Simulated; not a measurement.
# CH3B (triplet): one geometry, many settings at distance B1–C2 = 4.115 Å

Aim: run CH3B (triplet) at one geometry under a spread of methods and options, and see what each costs and gives.

Computed with an electronic-structure code, Gaussian basis. Level: the settings change from run to run.

21 further runs of the same task are left out: 18 that didn't finish, 3 set aside as unsound or not needed.

### 1 The system

The geometry derives from a PBE0/def2-TZVP stationary point (not a proven minimum). One bond is set to the value named and the two fragments are kept rigid.

5 atoms, charge 0, spin multiplicity 3.

Atoms are counted from 1 here; the program's logs count them from 0.

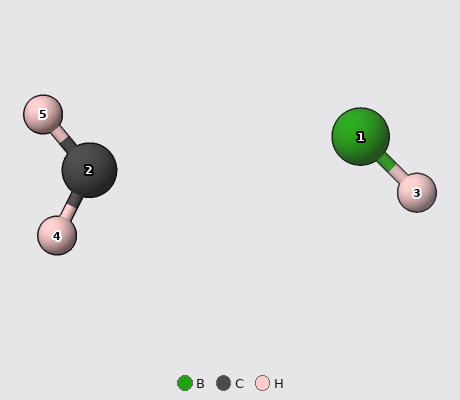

The geometry (boron green, carbon dark grey, hydrogen pink); atoms are numbered from 1 in the order of the file.

### 2 CISD/cc-pVDZ

Input file in.yaml:

```yaml
crystal:
  periodic: [false, false, false]
  atoms:
    - {symbol: B, position_ang: [0.000000, -0.387194, 2.217723]}
    - {symbol: C, position_ang: [0.000000, 0.254770, -1.846894]}
    - {symbol: H, position_ang: [0.000000, 0.423314, 3.093993]}
    - {symbol: H, position_ang: [0.000000, 1.248069, -2.299580]}
    - {symbol: H, position_ang: [0.000000, -0.554258, -2.573604]}
basis:
  gaussian: {orbitals: cc-pVDZ}
magnetization: {spin_polarized: false, initial_magnetization: 2}
correlation: {active_space: {ras: {orbitals: [4, 2, 35], electrons: 10, max_holes: 2, max_particles: 2}, fixed_orbitals: true}}
accuracy: high
```

Command:

```
$ dft run in.yaml --threads 1 --pin off --events-out ev --progress --plain --max-ram 2393MiB
```

Log:

```text
Functional definition: HF
  name "HF"
  cite "Fock, Z. Phys. 61, 126 (1930) doi:10.1007/BF01340294"
  parent pbe
  exchange = exact_x
  correlation = 0
846 factors; integrals over basis functions are off by at most 5.1e-9 eV
mean field evaluation 1: about -1733.4340 eV, gradient 2.5e1 eV
mean field evaluation 2: about -1733.4340 eV, gradient 2.5e1 eV
mean field evaluation 4: about -1741.9859 eV, gradient 8.9e0 eV
mean field evaluation 8: about -1742.6466 eV, gradient 6.4e-1 eV
mean field evaluation 16: about -1742.6508 eV, gradient 2.2e-8 eV
mean field evaluation 32: about -1736.2507 eV, gradient 9.0e0 eV
mean field -1742.65080940 eV, -64.0412360344 hartree, gradient 2.2e-8 eV, S^2 2.000000; 3 other end points of the search recorded, 0 dependent functions left out
reference -1742.65080940 eV, -64.0412360344 hartree; 8, 6 occupied and 35, 37 virtual orbitals, 846 factors
state -1747.78482188 eV, -64.2299075128 hartree
Total energy: -1747.78482188 eV, -64.2299075128 hartree
```

It took 2.4 s on 1 thread of Arm Neoverse V2, shared host.

From the report: 90,660 determinants.

### 3 CCSD(T) on ROHF/cc-pVDZ

in.yaml, as its differences from that of step 2:

```diff
@@ -9,5 +9,5 @@
 basis:
-  gaussian: {orbitals: cc-pVDZ}
+  gaussian: {orbitals: cc-pVDZ, fitting: {mean_field: def2-universal-jkfit}}
 magnetization: {spin_polarized: false, initial_magnetization: 2}
-correlation: {active_space: {ras: {orbitals: [4, 2, 35], electrons: 10, max_holes: 2, max_particles: 2}, fixed_orbitals: true}}
-accuracy: high
+hamiltonian: {pseudopotentials: {relativity: none}}
+correlation: {method: ccsd_t, electrons: outside_noble_gas}
```

The command is unchanged.

Log:

```text
Functional definition: HF
  name "HF"
  cite "Fock, Z. Phys. 61, 126 (1930) doi:10.1007/BF01340294"
  parent pbe
  exchange = exact_x
  correlation = 0
204 factors; integrals over basis functions are off by at most 3.0e-1 eV
mean field evaluation 1: about -1733.4338 eV, gradient 2.5e1 eV
mean field evaluation 2: about -1698.7941 eV, gradient 6.1e1 eV
mean field evaluation 4: about -1742.4213 eV, gradient 5.0e0 eV
mean field evaluation 8: about -1742.6499 eV, gradient 3.9e-1 eV
mean field evaluation 16: about -1742.5064 eV, gradient 3.3e0 eV
mean field evaluation 32: about -1736.1071 eV, gradient 6.9e0 eV
mean field evaluation 64: about -1742.3837 eV, gradient 4.7e0 eV
mean field evaluation 96: about -1737.5751 eV, gradient 6.8e-1 eV
mean field evaluation 128: about -1736.0599 eV, gradient 3.9e-1 eV
mean field evaluation 160: about -1734.8464 eV, gradient 2.1e0 eV
mean field evaluation 192: about -1735.2242 eV, gradient 9.0e-2 eV
mean field evaluation 224: about -1733.7022 eV, gradient 1.3e0 eV
mean field evaluation 256: about -1734.4365 eV, gradient 2.1e0 eV
mean field evaluation 288: about -1732.5427 eV, gradient 4.5e-2 eV
mean field evaluation 320: about -1742.6495 eV, gradient 3.1e-1 eV
mean field -1742.65085126 eV, -64.0412375725 hartree, gradient 9.3e-7 eV, S^2 2.000000; 3 other end points of the search recorded, 0 dependent functions left out
mean field evaluation 352: about -1742.9501 eV, gradient 2.7e-4 eV
mean field evaluation 384: about -1737.9494 eV, gradient 2.3e0 eV
mean field evaluation 416: about -1742.9361 eV, gradient 3.4e-1 eV
determinant -1742.65085126 eV, -64.0412375725 hartree, with singles and doubles -1748.22276653 eV, -64.2460016821 hartree
determinant -1741.27139457 eV, -63.9905434742 hartree, with singles and doubles -1746.50285358 eV, -64.1827960468 hartree
determinant -1741.18709938 eV, -63.9874456832 hartree, with singles and doubles -1746.42827789 eV, -64.1800554410 hartree
2 core orbitals not correlated: weight in the atoms' cores, before any rotation towards them, 1.000 or more for the frozen orbitals, at most 0.000 for the correlated occupied ones
reference -1742.65085126 eV, -64.0412375725 hartree; 6, 4 occupied and 35, 37 virtual orbitals, 204 factors
second order -4.21098825 eV of doubles, -0.06240671 eV of singles
cycle   1  -5.57185861 eV  change    5.7e-5 eV  update   6.9e-4
cycle   2  -5.57188031 eV  change   -2.2e-5 eV  update   4.8e-4
cycle   3  -5.57187644 eV  change    3.9e-6 eV  update   2.8e-4
cycle   4  -5.57190732 eV  change   -3.1e-5 eV  update   2.0e-4
cycle   5  -5.57210184 eV  change   -1.9e-4 eV  update   1.3e-4
cycle   6  -5.57219175 eV  change   -9.0e-5 eV  update   7.7e-5
cycle   7  -5.57210013 eV  change    9.2e-5 eV  update   3.9e-5
cycle   8  -5.57203624 eV  change    6.4e-5 eV  update   1.3e-5
cycle   9  -5.57201578 eV  change    2.0e-5 eV  update   5.7e-6
cycle  10  -5.57201564 eV  change    1.4e-7 eV  update   3.7e-6
perturbative correction -0.08670728 eV, -0.0031864338 hartree
Total energy: -1748.30957418 eV, -64.2491918042 hartree
```

It took 1.9 s on 1 thread of Arm Neoverse V2, shared host.

From the report: correlation -5.6587 eV; T1 0.016; largest double amplitude 0.12.

### 4 CCSD(T) on UHF/6-31++G**

in.yaml, as its differences from that of step 3:

```diff
@@ -9,5 +9,4 @@
 basis:
-  gaussian: {orbitals: cc-pVDZ, fitting: {mean_field: def2-universal-jkfit}}
-magnetization: {spin_polarized: false, initial_magnetization: 2}
-hamiltonian: {pseudopotentials: {relativity: none}}
+  gaussian: {orbitals: "6-31++G**", fitting: {mean_field: def2-universal-jkfit}}
+magnetization: {spin_polarized: true, initial_magnetization: 2}
 correlation: {method: ccsd_t, electrons: outside_noble_gas}
```

Same command.

Log:

```text
Functional definition: HF
  name "HF"
  cite "Fock, Z. Phys. 61, 126 (1930) doi:10.1007/BF01340294"
  parent pbe
  exchange = exact_x
  correlation = 0
204 factors; integrals over basis functions are off by at most 2.6e-1 eV
mean field evaluation 1: about -1733.6418 eV, gradient 2.2e1 eV
mean field evaluation 2: about -1702.0630 eV, gradient 4.6e1 eV
mean field evaluation 4: about -1738.7558 eV, gradient 5.5e0 eV
mean field evaluation 8: about -1741.0780 eV, gradient 6.5e0 eV
mean field evaluation 16: about -1742.9248 eV, gradient 2.0e-6 eV
mean field evaluation 32: about -1742.9071 eV, gradient 5.4e-2 eV
mean field evaluation 64: about -1742.9244 eV, gradient 7.2e-3 eV
mean field evaluation 96: about -1742.9209 eV, gradient 1.4e-1 eV
mean field evaluation 128: about -1741.2480 eV, gradient 2.5e0 eV
mean field evaluation 160: about -1742.9074 eV, gradient 1.1e-5 eV
mean field evaluation 192: about -1741.8653 eV, gradient 3.4e-2 eV
mean field evaluation 224: about -1735.1839 eV, gradient 6.1e0 eV
mean field evaluation 256: about -1742.1210 eV, gradient 2.3e0 eV
mean field evaluation 288: about -1741.2523 eV, gradient 1.1e-3 eV
mean field evaluation 320: about -1741.1915 eV, gradient 6.6e0 eV
mean field evaluation 352: about -1740.8833 eV, gradient 1.7e0 eV
mean field evaluation 384: about -1740.8640 eV, gradient 4.0e0 eV
mean field evaluation 416: about -1741.3051 eV, gradient 9.0e-2 eV
mean field evaluation 448: about -1741.3394 eV, gradient 5.2e-4 eV
mean field evaluation 480: about -1737.5641 eV, gradient 1.9e0 eV
mean field evaluation 512: about -1737.3575 eV, gradient 4.7e0 eV
mean field evaluation 544: about -1737.7319 eV, gradient 3.6e-2 eV
mean field evaluation 576: about -1736.4728 eV, gradient 2.6e-1 eV
mean field evaluation 608: about -1736.4532 eV, gradient 6.0e-2 eV
mean field evaluation 640: about -1737.3705 eV, gradient 6.4e-1 eV
mean field evaluation 672: about -1737.7138 eV, gradient 4.8e-2 eV
mean field evaluation 704: about -1741.8653 eV, gradient 3.3e-2 eV
mean field evaluation 736: about -1742.9248 eV, gradient 1.5e-4 eV
mean field evaluation 768: about -1741.2470 eV, gradient 2.9e-1 eV
mean field evaluation 800: about -1737.7314 eV, gradient 2.1e-1 eV
mean field evaluation 832: about -1741.1963 eV, gradient 2.0e-2 eV
mean field evaluation 864: about -1742.9074 eV, gradient 1.7e-2 eV
mean field evaluation 896: about -1741.1058 eV, gradient 2.1e0 eV
mean field evaluation 928: about -1742.7517 eV, gradient 8.3e-2 eV
mean field evaluation 960: about -1736.1761 eV, gradient 1.4e-3 eV
mean field evaluation 992: about -1735.3650 eV, gradient 1.2e1 eV
mean field evaluation 1024: about -1741.2793 eV, gradient 1.6e-1 eV
mean field evaluation 1056: about -1741.9499 eV, gradient 4.9e0 eV
mean field evaluation 1088: about -1741.2977 eV, gradient 1.2e0 eV
mean field evaluation 1120: about -1736.7740 eV, gradient 1.2e1 eV
mean field evaluation 1152: about -1742.8154 eV, gradient 1.6e0 eV
mean field evaluation 1184: about -1742.9223 eV, gradient 2.3e-2 eV
mean field evaluation 1216: about -1736.0424 eV, gradient 2.6e0 eV
mean field evaluation 1248: about -1736.1158 eV, gradient 3.0e-2 eV
mean field evaluation 1280: about -1742.7515 eV, gradient 6.5e-2 eV
mean field evaluation 1312: about -1741.7697 eV, gradient 8.4e0 eV
mean field -1742.92479339 eV, -64.0513047600 hartree, gradient 2.0e-6 eV, S^2 2.474622; 24 other end points of the search recorded, 0 dependent functions left out
determinant -1742.92479339 eV, -64.0513047600 hartree, with singles and doubles -1748.14061934 eV, -64.2429828284 hartree
determinant -1742.90736377 eV, -64.0506642334 hartree, with singles and doubles -1748.14698619 eV, -64.2432168058 hartree
determinant -1741.90774762 eV, -64.0139290176 hartree, with singles and doubles -1746.68360076 eV, -64.1894383832 hartree
determinant -1741.86516211 eV, -64.0123640290 hartree, with singles and doubles -1746.64498562 eV, -64.1880193029 hartree
determinant -1741.33941522 eV, -63.9930431872 hartree, with singles and doubles -1746.42950767 eV, -64.1801006343 hartree
determinant -1741.33489521 eV, -63.9928770799 hartree, with singles and doubles -1746.41650917 eV, -64.1796229484 hartree
determinant -1741.33177164 eV, -63.9927622908 hartree, with singles and doubles -1746.42659006 eV, -64.1799934143 hartree
determinant -1741.30520918 eV, -63.9917861382 hartree, with singles and doubles -1746.41589118 eV, -64.1796002377 hartree
determinant -1741.27991367 eV, -63.9908565454 hartree, with singles and doubles -1746.47977492 eV, -64.1819479218 hartree
determinant -1741.25226122 eV, -63.9898403367 hartree, with singles and doubles -1746.55631718 eV, -64.1847607981 hartree
determinant -1741.24550035 eV, -63.9895918794 hartree, with singles and doubles -1746.53767619 eV, -64.1840757544 hartree
determinant -1741.24338439 eV, -63.9895141192 hartree, with singles and doubles -1746.54764158 eV, -64.1844419754 hartree
determinant -1741.23828402 eV, -63.9893266842 hartree, with singles and doubles -1746.54156812 eV, -64.1842187802 hartree
determinant -1741.19620897 eV, -63.9877804543 hartree, with singles and doubles -1746.40740540 eV, -64.1792883908 hartree
determinant -1742.92479339 eV, -64.0513047600 hartree, with singles and doubles -1748.17997759 eV, -64.2444292175 hartree
determinant -1742.90736377 eV, -64.0506642334 hartree, with singles and doubles -1748.17923975 eV, -64.2444021025 hartree
determinant -1742.75079133 eV, -64.0449103026 hartree, with singles and doubles -1748.22899751 eV, -64.2462306665 hartree
2 core orbitals not correlated: weight in the atoms' cores, before any rotation towards them, 1.000 or more for the frozen orbitals, at most 0.000 for the correlated occupied ones
reference -1742.92479339 eV, -64.0513047600 hartree; 6, 4 occupied and 48, 50 virtual orbitals, 204 factors
second order -3.96462488 eV of doubles, -0.00000000 eV of singles
cycle   1  -5.25518174 eV  change    2.5e-6 eV  update   5.5e-6
perturbative correction -0.09378747 eV, -0.0034466258 hartree
Total energy: -1748.27376259 eV, -64.2478757528 hartree
```

Wall time 9 s (1 thread of Arm Neoverse V2, shared host).

From the report: ⟨S²⟩ of the determinant 2.475 (pure triplet: 2.00); correlation -5.3490 eV; T1 0.097; largest double amplitude 0.08.

### 5 BCCD(T) on UHF/def2-mTZVP

in.yaml, as its differences from that of step 4:

```diff
@@ -9,4 +9,5 @@
 basis:
-  gaussian: {orbitals: "6-31++G**", fitting: {mean_field: def2-universal-jkfit}}
+  gaussian: {orbitals: def2-mTZVP, point_charges: [{charge: 1.00, position_ang: [2.588, -0.394, -0.856]}]}
 magnetization: {spin_polarized: true, initial_magnetization: 2}
-correlation: {method: ccsd_t, electrons: outside_noble_gas}
+correlation: {method: bccd_t, electrons: all}
+output: {forces: true}
```

Same command.

Log:

```text
Functional definition: HF
  name "HF"
  cite "Fock, Z. Phys. 61, 126 (1930) doi:10.1007/BF01340294"
  parent pbe
  exchange = exact_x
  correlation = 0
457 factors; integrals over basis functions are off by at most 1.2e-3 eV
mean field evaluation 1: about -1735.7797 eV, gradient 2.2e1 eV
mean field evaluation 2: about -1735.7807 eV, gradient 2.2e1 eV
mean field evaluation 4: about -1739.3439 eV, gradient 8.7e0 eV
mean field evaluation 8: about -1739.2032 eV, gradient 1.2e1 eV
mean field evaluation 16: about -1743.7279 eV, gradient 1.7e-1 eV
mean field evaluation 32: about -1739.2105 eV, gradient 1.2e1 eV
mean field evaluation 64: about -1743.7283 eV, gradient 1.1e-1 eV
mean field evaluation 96: about -1742.5237 eV, gradient 2.5e0 eV
mean field evaluation 128: about -1742.6070 eV, gradient 6.1e-2 eV
mean field evaluation 160: about -1742.6040 eV, gradient 1.8e-4 eV
mean field evaluation 192: about -1742.0215 eV, gradient 1.1e-2 eV
mean field evaluation 224: about -1741.0798 eV, gradient 7.1e0 eV
mean field evaluation 256: about -1742.0174 eV, gradient 2.5e-1 eV
mean field evaluation 288: about -1741.8531 eV, gradient 2.0e-2 eV
mean field evaluation 320: about -1741.8519 eV, gradient 7.9e-2 eV
mean field evaluation 352: about -1742.1851 eV, gradient 9.0e-1 eV
mean field evaluation 384: about -1741.9864 eV, gradient 1.3e-1 eV
mean field evaluation 416: about -1742.6039 eV, gradient 2.6e-3 eV
mean field evaluation 448: about -1742.4532 eV, gradient 4.9e0 eV
mean field evaluation 480: about -1741.9634 eV, gradient 6.9e-2 eV
mean field evaluation 512: about -1743.6172 eV, gradient 9.5e-1 eV
mean field -1743.73182254 eV, -64.0809625345 hartree, gradient 1.1e-6 eV, S^2 2.398331; 17 other end points of the search recorded, 0 dependent functions left out
determinant -1743.73182254 eV, -64.0809625345 hartree, with singles and doubles -1749.36824825 eV, -64.2880973589 hartree
determinant -1743.71148194 eV, -64.0802150312 hartree, with singles and doubles -1749.37031730 eV, -64.2881733949 hartree
determinant -1742.61212598 eV, -64.0398144448 hartree, with singles and doubles -1747.84426223 eV, -64.2320919055 hartree
determinant -1742.60395202 eV, -64.0395140572 hartree, with singles and doubles -1747.83537963 eV, -64.2317654760 hartree
determinant -1742.46117760 eV, -64.0342671941 hartree, with singles and doubles -1747.73745806 eV, -64.2281669248 hartree
determinant -1742.45251451 eV, -64.0339488315 hartree, with singles and doubles -1747.72332616 eV, -64.2276475870 hartree
determinant -1742.10312782 eV, -64.0211091074 hartree, with singles and doubles -1747.60650956 eV, -64.2233546560 hartree
determinant -1742.02429570 eV, -64.0182120804 hartree, with singles and doubles -1747.63178134 eV, -64.2242833769 hartree
determinant -1742.02150396 eV, -64.0181094860 hartree, with singles and doubles -1747.67682572 eV, -64.2259387273 hartree
determinant -1742.00874526 eV, -64.0176406122 hartree, with singles and doubles -1747.62512198 eV, -64.2240386499 hartree
determinant -1741.95617102 eV, -64.0157085447 hartree, with singles and doubles -1747.48012881 eV, -64.2187102492 hartree
determinant -1741.85265299 eV, -64.0119043272 hartree, with singles and doubles -1747.57087717 eV, -64.2220451899 hartree
determinant -1741.85183019 eV, -64.0118740900 hartree, with singles and doubles -1747.55105941 eV, -64.2213169008 hartree
determinant -1743.73182254 eV, -64.0809625345 hartree, with singles and doubles -1749.42787433 eV, -64.2902885767 hartree
determinant -1743.71148194 eV, -64.0802150312 hartree, with singles and doubles -1749.42692165 eV, -64.2902535664 hartree
reference -1743.73182254 eV, -64.0809625345 hartree; 8, 6 occupied and 39, 41 virtual orbitals, 457 factors
second order -4.44930329 eV of doubles, -0.00000000 eV of singles
cycle   1  -5.78473140 eV  change   -8.9e-2 eV  update   3.5e-2
cycle   2  -5.71789225 eV  change    6.7e-2 eV  update   1.6e-2
cycle   3  -5.69199285 eV  change    2.6e-2 eV  update   8.0e-3
cycle   4  -5.68964086 eV  change    2.4e-3 eV  update   4.3e-3
cycle   5  -5.69149425 eV  change   -1.9e-3 eV  update   3.2e-3
cycle   6  -5.69281578 eV  change   -1.3e-3 eV  update   2.5e-3
cycle   7  -5.69286729 eV  change   -5.2e-5 eV  update   1.8e-3
cycle   8  -5.69298151 eV  change   -1.1e-4 eV  update   9.3e-4
cycle   9  -5.69287209 eV  change    1.1e-4 eV  update   3.7e-4
cycle  10  -5.69289479 eV  change   -2.3e-5 eV  update   1.7e-4
cycle  11  -5.69289667 eV  change   -1.9e-6 eV  update   9.2e-5
cycle  12  -5.69288047 eV  change    1.6e-5 eV  update   5.4e-5
cycle  13  -5.69288519 eV  change   -4.7e-6 eV  update   3.3e-5
cycle  14  -5.69289575 eV  change   -1.1e-5 eV  update   1.9e-5
cycle  15  -5.69290433 eV  change   -8.6e-6 eV  update   1.2e-5
cycle  16  -5.69290844 eV  change   -4.1e-6 eV  update   8.7e-6
cycle  17  -5.69290970 eV  change   -1.3e-6 eV  update   6.6e-6
cycle  18  -5.69290828 eV  change    1.4e-6 eV  update   5.0e-6
cycle  19  -5.69290691 eV  change    1.4e-6 eV  update   3.5e-6
cycle  20  -5.69290682 eV  change    9.3e-8 eV  update   2.3e-6
cycle  21  -5.69290705 eV  change   -2.3e-7 eV  update   1.4e-6
cycle  22  -5.69290735 eV  change   -2.9e-7 eV  update   1.0e-6
cycle  23  -5.69290747 eV  change   -1.2e-7 eV  update   8.6e-7
cycle  24  -5.69290771 eV  change   -2.4e-7 eV  update   6.7e-7
cycle  25  -5.69290807 eV  change   -3.6e-7 eV  update   4.2e-7
cycle  26  -5.69290817 eV  change   -1.0e-7 eV  update   2.2e-7
cycle  27  -5.69290817 eV  change    1.3e-9 eV  update   1.2e-7
cycle  28  -5.69290833 eV  change   -1.6e-7 eV  update   7.1e-8
perturbative correction -0.10301082 eV, -0.0037855778 hartree
the calculation of the forces begins
mean field evaluation 544: about -1743.7303 eV, gradient 7.9e-2 eV
Total energy: -1749.52774169 eV, -64.2939586347 hartree
Atom 0 at     0.000000    -0.387194     2.217723 Å, force     0.407277    -0.114885    -0.569234 eV/Å
Atom 1 at     0.000000     0.254770    -1.846894 Å, force     0.460860     0.285025    -1.445724 eV/Å
Atom 2 at     0.000000     0.423314     3.093993 Å, force    -0.256543     0.184978     0.473792 eV/Å
Atom 3 at     0.000000     1.248069    -2.299580 Å, force    -0.000012     0.330767     0.927619 eV/Å
Atom 4 at     0.000000    -0.554258    -2.573604 Å, force    -0.084595    -0.726699     0.641689 eV/Å
Dipole moment:    -0.259820     0.255307     0.153573 e Å
```

It took 21 s on 1 thread of Arm Neoverse V2, shared host; peak memory 0.26 GiB.

From the report: ⟨S²⟩ of the determinant 2.398 (pure triplet: 2.00); correlation -5.7959 eV; largest double amplitude 0.07.

(Part 1 of 2 ends here.)
